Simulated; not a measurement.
# Mg2Ge (Fm-3m): optical mode 2 T1u to Eu pair part against strain, fitted and tested on a withheld row

The database entry behind the starting cell differs from later determinations by our own check (0.1 to 0.3 % short, probably kX units), so it need not match the best structure at ambient conditions.

System: Mg2Ge (Fm-3m), 2 Mg and 1 Ge in the cell. From the study “Mg2Ge (Fm-3m): modes against biaxial strain in the (001) plane”.

Method: DFT PBEsol, scalar-relativistic, plane waves, PAW; PAW set soft_1. Settings shared by all rows: cutoff 420 eV, Gaussian occupations, smearing width 0.01 eV. These are harmonic frequencies at zero temperature: anharmonic shifts, linewidths and thermal expansion are left out. The PAW files were made for PBE; the program adapts parts of them to the functional of the run, but their partial waves stay those of PBE, an approximation that was not tested in this session. Only the zone centre was solved, so an instability at another wavevector cannot show here.

Optical modes are counted from below at rest and tracked from member to member by their patterns, and modes that stay within 0.3 cm⁻¹ of each other stand once; the edges not held and the atoms are relaxed in each cell; all runs use 12×12×12 k points and Gaussian smearing of 0.01 eV.

The table, with one value held back:

```csv
strain (%),optical mode 2 T1u to Eu pair part (cm⁻¹)
-4,237.91
-3,232.77
-2,227.37
-1,221.69
0,215.80
1,209.64
2,203.37
3,196.76
4,?
```

Choose a law, fit it, and give the withheld optical mode 2 T1u to Eu pair part (strain = 4 %).

**Law.** A mode that keeps its pattern shifts smoothly with strain, linearly at first; a cubic holds the slope and its change. In symbols, ω = c0 + c1 x + c2 x² + c3 x³, x in %, with optical mode 2 T1u to Eu pair part in cm⁻¹.

**Fit.** Least squares on 8 rows gives c0 = 215.799, c1 = -6.0151, c2 = -0.1142 and c3 = 0.0018434.

```csv
strain (%),computed,fit,computed − fit
-4,237.91,237.914,-0.004
-3,232.77,232.767,0.003
-2,227.37,227.358,0.012
-1,221.69,221.698,-0.008
0,215.80,215.799,0.001
1,209.64,209.672,-0.032
2,203.37,203.327,0.043
3,196.76,196.776,-0.016
```

At zero strain the mode shifts by -6.02 cm⁻¹, or -2.79 %, for each percent of strain.

**Prediction.** At strain = 4 % the law predicts 190.029 cm⁻¹. The computed value is 189.93 cm⁻¹, 0.099 below the prediction (0.1 % of it). The row lies beyond the fitted rows, so this is an extrapolation. The miss is 4.9 times the rms residual of the fit, 0.020.

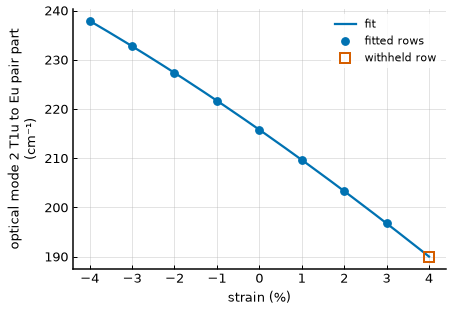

The rows, the fitted law and the withheld row.

Wall times in the study that this comes from, which may hold more runs than are used here (PBEsol, Mg2Ge, 3 atoms, cutoff 420 eV), all on 4 threads of AMD EPYC 9R14 (Zen 4), shared host:

| run | k-mesh | runs | wall time |
| --- | --- | --- | --- |
| cell relaxation | 10×10×10 | 1 | 2.3 s |
| cell relaxation | 12×12×12 | 9 | 2 to 7.9 s each |
| DFPT phonons | 12×12×12 | 9 | 9.7 to 30 s each |

[Logs are printed without paths, hosts, clocks, repeated set-up lines and the standing remarks that a program may print on its own settings, such as how far it seeks lower states.]

[Hosts, paths, dates, database ids (printed as entryN), source tags and the programs' standing remarks are cut or masked in the printed files.]
